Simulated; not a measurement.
# What the image correction does: H_i in Li₂ZnCl₄

An H interstitial, placed at a bond centre next to Cl (H_i) in Li₂ZnCl₄ (Fd3̄m), in a supercell of 56 atoms. The total energies were computed with PBEsol. The same total energies are turned into formation energies twice: with the image charges screened by the host's static dielectric constant, and with no screening of the image charge.

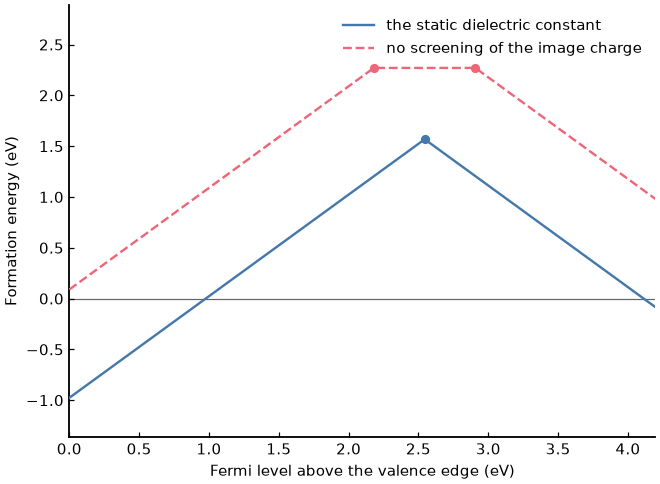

| charge state | static dielectric constant (eV) | no screening of the image charge (eV) | difference (eV) |
| --- | --- | --- | --- |
| +1 | −0.98 | 0.09 | 1.07 |
| 0 | 2.27 | 2.27 | 0.00 |
| −1 | 4.11 | 5.18 | 1.06 |

The image correction then takes the full Coulomb energy of point charges in vacuum; the state +1 shifts up by 1.07 eV, while the neutral one stays. The lowest states through the gap then read +1 → 0 → −1 in place of +1 → −1. Energies are for the Fermi level at the valence edge, with pure elements as references.

Wall times in the study that this comes from, which may hold more runs than are used here, all on 4 threads of Arm Neoverse V1, shared host:

| run | level | formula | atoms | charge | k-mesh | cutoff | runs | wall time |
| --- | --- | --- | --- | --- | --- | --- | --- | --- |
| relaxation of atoms | PBEsol | Li16Zn8HCl32 | 57 | -1 | 1×1×1 | 420 eV | 1 | 4 min |
| relaxation of atoms | PBEsol, spin-polarised | Li16Zn8HCl32 | 57 | 0 | 1×1×1 | 420 eV | 1 | 2.7 min |
| relaxation of atoms | PBEsol | Li16Zn8HCl32 | 57 | +1 | 1×1×1 | 420 eV | 1 | 3 min |
| relaxation of atoms | PBEsol | Li2ZnCl4 | 56 | 0 | 1×1×1 | 420 eV | 1 | 20 s |
| SCF and bands | PBEsol | Li2ZnCl4 | 14 | 0 | 5×5×5 | 420 eV | 2 | 16 s each |
| SCF, from a saved state | PBEsol | Li16Zn8HCl32 | 57 | -1 | 2×2×2 | 420 eV | 1 | 95 s |
| SCF, from a saved state | PBEsol, spin-polarised | Li16Zn8HCl32 | 57 | 0 | 2×2×2 | 420 eV | 2 | 3.3 to 3.5 min each |
| SCF and fields at the nuclei, from a saved state | PBEsol, spin-polarised | Li16Zn8HCl32 | 57 | 0 | 2×2×2 | 420 eV | 1 | 3.1 min |
| SCF, from a saved state | PBEsol | Li16Zn8HCl32 | 57 | +1 | 2×2×2 | 420 eV | 1 | 98 s |
| SCF | PBEsol | Li2ZnCl4 | 56 | 0 | 2×2×2 | 420 eV | 1 | 14 s |
| place-levels (post-processing) | PBEsol | Li16Zn8HCl32 | 57 | 0 | – | – | 1 | 0.47 s |
| place-levels (post-processing) (altered settings) | PBEsol | Li16Zn8HCl32 | 57 | 0 | – | – | 1 | 0.41 s |

Each time is that of one step. Some steps read the files of earlier runs, which need not all be listed here.
